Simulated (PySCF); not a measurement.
**[NO3]− (nitrate), step by step**

Wanted: a structure relaxation (mPW1K/SBKJC), then vibrational wavenumbers, then the energy (DF-CCSD(T)/DZVP), then quasiparticle energies (G0W0@PBE/6-311G**) of [NO3]− (nitrate). The job is set up through a Python script.

The results are computed with PySCF 2.14.0.

**What is known from experiment.**

Infrared spectroscopy of nitrate enclosed in a cationic sodium tert-butoxide cage, [Na₁₃(OtBu)₁₂]⁺, gives the antisymmetric stretch at 1401 cm⁻¹ and the out-of-plane bend at 834 cm⁻¹ [2]. With ¹⁵N these bands move down to 1369 and 815 cm⁻¹, which confirms their origin [2]. The shifts of 32 and 19 cm⁻¹ test the calculated motion of nitrogen in each mode.

Infrared spectra of UV-photolysed ices, NH₃/O₂ and a water-poor H₂O/CO₂/NH₃/O₂ mixture, show two strong nitrate bands at 1385 and 1335 cm⁻¹ once heating to 160 K has driven off the ammonia; they almost vanish in water-dominated ices [1]. In the free, trigonal planar ion the antisymmetric stretch is doubly degenerate, so the pair probably reflects a degeneracy lifted by the surroundings. A calculation on the isolated ion gives one frequency here, not two.

Raman spectroscopy of the caged ion places the symmetric stretch at 1076 cm⁻¹, unchanged by ¹⁵N [2], as expected for a mode in which nitrogen stays at rest.

All these are observed fundamentals of an ion in contact with its neighbours. Anharmonicity puts the harmonic frequencies of the stretches higher, by roughly 1 to 3%.

Sources

[1] "Origin of the 6.85 micron band near young stellar objects: The ammonium ion (NH4+) revisited" (2002, arXiv:astro-ph/0212230)
[2] "Endohedral Mixed Aggregates: Sodium Alkoxide Cages with Organic or Inorganic Central Anions and Variable Hull" (2021, doi:10.1002/chem.202100912)

The runs below aren't set against these values.

**1. The system as given**

[NO3]−: 4 atoms, total charge -1, spin state singlet. As SMILES, `O=[N+]([O-])[O-]`. All atoms were displaced at random from a relaxed shape. The run starts from this shape.

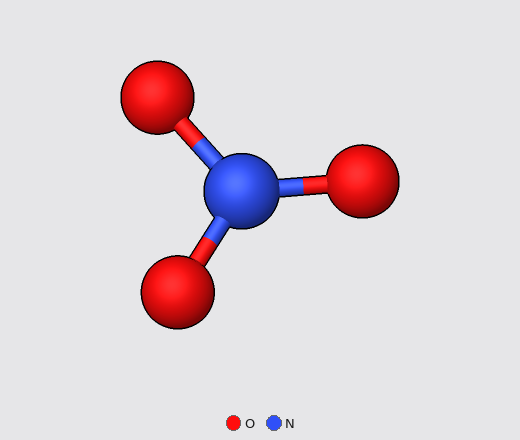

The structure, seen from a chosen angle (oxygen red, nitrogen blue).

**2. A structure relaxation at mPW1K/SBKJC (core potential) (run 1)**

input.xyz reads:

```xyz
4

O      0.229812     0.597647     1.106067
N      0.028027    -0.037768    -0.029336
O      0.495739    -1.183738    -0.352182
O     -0.818642     0.705011    -0.810463
```

calc.py reads:

```python
from pyscf import gto, dft
from pyscf.geomopt.geometric_solver import kernel as optimise

system = gto.M(
    atom='input.xyz',
    max_memory=1860,
    basis='sbkjc',
    charge=-1,
    spin=0,
    verbose=3,
    ecp={'O': 'sbkjc', 'N': 'sbkjc'},
)

mf = dft.RKS(system)
mf.xc = 'mpw1k'
converged, mol_eq = optimise(mf, maxsteps=100)
print('converged:', converged)
print(mol_eq.tostring())

mf.reset(mol_eq)
system = mol_eq
mf.kernel()
e_tot = mf.e_tot
print('E = %.10f Eh' % e_tot)
```

On the command line:

```
$ OMP_NUM_THREADS=1 python calc.py
```

Standard output:

```text
maxiter                   100
[... 22 lines left out ...]
> Will converge when all 5 criteria are reached:
[... 26 lines left out ...]
Step    0 : Gradient = 5.984e-02/9.604e-02 (rms/max) Energy = -57.6195545734
[... 47 lines left out ...]
converged SCF energy = -57.6322317084861
[... 57 lines left out ...]
converged SCF energy = -57.6326327018075
[... 48 lines left out ...]
Converged! =D
[... 1 line left out ...]
converged: True
O           0.27158042        0.55060247        1.12649422
N          -0.01646668        0.02004943       -0.02127420
O           0.47682065       -1.13501066       -0.34390011
O          -0.79787018        0.64469587       -0.84652489
converged SCF energy = -57.6326431102417
E = -57.6326431102 Eh
```

Wall time 16 s (1 thread of Arm Neoverse V1, shared host); peak memory 0.35 GiB.

Step by step:

```csv
step,energy from the first frame kept (eV),largest force (eV/Å)
0,0.0000,4.9385
1,-0.1626,2.1520
2,-0.2183,1.8636
3,-0.3450,0.7033
4,-0.2019,2.3760
5,-0.3378,0.7865
6,-0.3559,0.1117
7,-0.3561,0.0164
8,-0.3562,0.0038
```

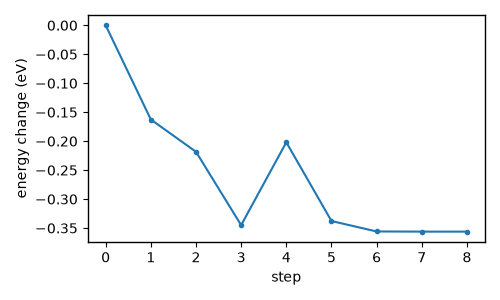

Energy along the run.

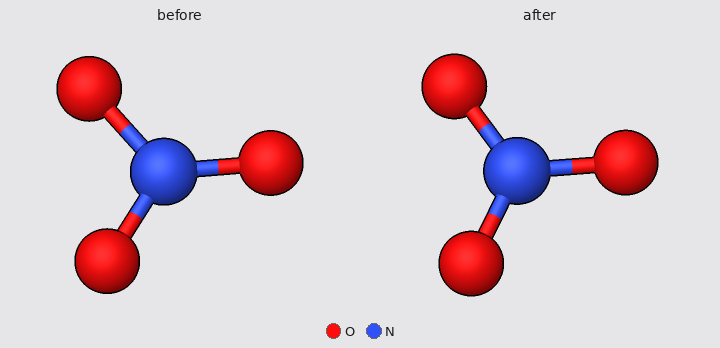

Before and after, at one scale.

After the run. Bond lengths: O1–N2 1.297 Å, N2–O3 1.297 Å, N2–O4 1.297 Å. Angles: O1–N2–O3 120.0°, O1–N2–O4 120.0°, O3–N2–O4 120.0°.

**3. The harmonic vibrations at mPW1K/SBKJC (core potential) (run 2)**

mol.xyz reads:

```xyz
4

O      0.288072     0.530473     1.147761
N      0.000033    -0.000003     0.000060
O      0.493300    -1.155127    -0.322611
O     -0.781401     0.624657    -0.825202
```

input.py reads:

```python
# nitrate
import numpy
from pyscf import gto, dft, symm
from pyscf.hessian import thermo

system = gto.M(
    atom='mol.xyz',
    verbose=3,
    basis='sbkjc',
    max_memory=1860,
    charge=-1,
    ecp='sbkjc',
)

mf = dft.RKS(system)
mf.xc = 'mpw1k'
mf.kernel()

e_tot = mf.e_tot
print('E = %.10f Eh' % e_tot)
hess = mf.Hessian().kernel()
modes = thermo.harmonic_analysis(system, hess)
print('frequencies (1/cm)', numpy.round(modes['freq_wavenumber'], 1))
symm.geom.TOLERANCE = 1e-3  # for the symmetry number
th = thermo.thermo(mf, modes['freq_au'], 200, 101325)
thermo.dump_thermo(system, th)
```

On the command line:

```
$ OMP_NUM_THREADS=1 python input.py
```

Standard output:

```text
converged SCF energy = -57.6326431095092
E = -57.6326431095 Eh
frequencies (1/cm) [ 670.   670.   779.3 1052.4 1433.  1433.3]
temperature 200.0000 [K]
pressure 101325.00 [Pa]
Rotational constants [GHz] 12.52239 12.52162 6.26100
Symmetry number 1
Zero-point energy (ZPE) 0.01376 [Eh]   36116.041 [J/mol]
                           tot       elec      trans        rot        vib
Entropy [J/mol/K]       245.494      0.000    151.919     92.542      1.032
Cv [J/mol/K]             29.383      0.000     12.472     12.472      4.439
Cp [J/mol/K]             37.697      0.000     20.786     12.472      4.439
Internal energy [J/mol]                      2494.338   2494.338  36288.417
Internal energy [Eh]   -57.61692  -57.63264
Enthalpy [J/mol]                             4157.230   2494.338  36288.417
Enthalpy [Eh]          -57.61629
Gibbs free energy [J/mol]                  -26226.667 -16014.067  36082.015
Gibbs free energy [Eh] -57.63499
```

Wall time 10 s (1 thread of Arm Neoverse V1, shared host); peak memory 0.44 GiB.

**4. The energy at DF-CCSD(T)/DZVP (density fitting with cc-pvtz-jkfit) (run 3)**

job.py reads:

```python
from pyscf import gto, scf, cc

mol = gto.Mole()
mol.atom = [
    ('O', (0.271580, 0.550602, 1.126494)),
    ('N', (-0.016467, 0.020049, -0.021274)),
    ('O', (0.476821, -1.135011, -0.343900)),
    ('O', (-0.797870, 0.644696, -0.846525)),
]
mol.verbose = 3
mol.charge = -1
mol.max_memory = 1860
mol.spin = 0
mol.basis = 'dzvp'
mol.build()

mf = scf.RHF(mol)
mf = mf.density_fit(auxbasis='cc-pvtz-jkfit')
mf.kernel()

mycc = cc.CCSD(mf).density_fit()
mycc.kernel()
e_t = mycc.ccsd_t()
etot = mycc.e_tot + e_t
print('E = %.10f Eh' % etot)
dip = mf.dip_moment()
pop, q = mf.mulliken_pop()
```

On the command line:

```
$ OMP_NUM_THREADS=1 python job.py
```

Standard output:

```text
converged SCF energy = -278.92247636429

WARN: Even tempered Gaussians are generated as DF auxbasis for  O N

E(RCCSD) = -279.6380097294941  E_corr = -0.7155333652042034
RCCSD(T) correction = -0.02845572204539
E = -279.6664654515 Eh

WARN: System has nonzero charge -1; the dipole moment is origin-dependent.
Location of origin: [0. 0. 0.]

Dipole moment(X, Y, Z, Debye):  0.07950, -0.09712,  0.10236
[... 61 lines left out ...]
charge of    3O =     -0.57027
```

It took 14 s on 1 thread of Arm Neoverse V1, shared host; peak memory 0.22 GiB.

**5. Quasiparticle energies at G0W0@PBE/6-311G(d,p) (sfX2C) (run 4)**

geometry.xyz reads:

```xyz
4
NO3
O      0.271580     0.550602     1.126494
N     -0.016467     0.020049    -0.021274
O      0.476821    -1.135011    -0.343900
O     -0.797870     0.644696    -0.846525
```

run.py reads:

```python
# nitrate
from pyscf import gto, dft, gw

molecule = gto.M(
    atom='geometry.xyz',
    charge=-1,
    max_memory=1860,
    verbose=3,
    basis='6-311g**',
)

mf = dft.RKS(molecule, xc='pbe')
mf = mf.sfx2c1e()
mf.kernel()

energy = mf.e_tot
print(f'total energy: {energy:.8f} hartree')

nocc = molecule.nelec[0]
orbs = list(range(max(0, nocc - 2), min(molecule.nao, nocc + 2)))
mygw = gw.GW(mf, freq_int='ac')
mygw.orbs = orbs
mygw.kernel()
print('orbital   mean field (eV)   quasiparticle (eV)')
for p in orbs:
    print('%4d %12.4f %12.4f' % (p + 1, mf.mo_energy[p] * 27.211386, mygw.mo_energy[p] * 27.211386))
```

On the command line:

```
$ OMP_NUM_THREADS=1 python run.py
```

Standard output:

```text
converged SCF energy = -280.3402931139
total energy: -280.34029311 hartree
KeyError: '6311gststrifit'
```

Wall time 3.9 s (1 thread of Arm Neoverse V1, shared host); peak memory 0.29 GiB.

The job stopped with an error part of the way.

**6. Outcome**

```
                                                                     quantity                value
                                  run 1, mPW1K/SBKJC: total energy at the end         -57.63264 Eh
                                              run 1, mPW1K/SBKJC: HOMO energy             -2.89 eV
                                              run 1, mPW1K/SBKJC: LUMO energy              5.02 eV
    run 1, mPW1K/SBKJC: HOMO–LUMO gap (to an unbound level, set by the basis)              7.91 eV
                               run 2, mPW1K/SBKJC: lowest harmonic wavenumber             670 cm⁻¹
                              run 2, mPW1K/SBKJC: highest harmonic wavenumber            1433 cm⁻¹
                                        run 2, mPW1K/SBKJC: zero-point energy          36.1 kJ/mol
                                         run 3, DF-CCSD(T)/DZVP: total energy        -279.66647 Eh
                  run 3, DF-CCSD(T)/DZVP: HOMO energy (Hartree–Fock orbitals)             -6.45 eV
                  run 3, DF-CCSD(T)/DZVP: LUMO energy (Hartree–Fock orbitals)              8.72 eV
run 3, DF-CCSD(T)/DZVP: HOMO–LUMO gap (to an unbound level, set by the basis)             15.17 eV
                                   run 3, DF-CCSD(T)/DZVP: correlation energy           -744.0 mEh
                                       run 3, DF-CCSD(T)/DZVP: (T) correction           -28.46 mEh
                                        run 3, DF-CCSD(T)/DZVP: T1 diagnostic                0.019
                                                     run 4, G0W0@PBE/6-311G**  no result (refused)
```

**Reading.** The program (run 2, mPW1K/SBKJC) took a symmetry number of 1 where this shape has 6, so the entropy in its output is too high by R ln(6/1) = 3.56 cal/(mol K). The optimisation (run 1, mPW1K/SBKJC) took 8 steps and changed the energy by -0.356 eV. All 6 modes (run 2, mPW1K/SBKJC) are real, so the shape is a minimum at this level. Mulliken charges (run 3, DF-CCSD(T)/DZVP) of the mean-field density run from -0.57 on O1 to +0.71 on N2. The triples (run 3, DF-CCSD(T)/DZVP) make up 3.8 % of the correlation energy. 1 of the 4 runs did not end normally.
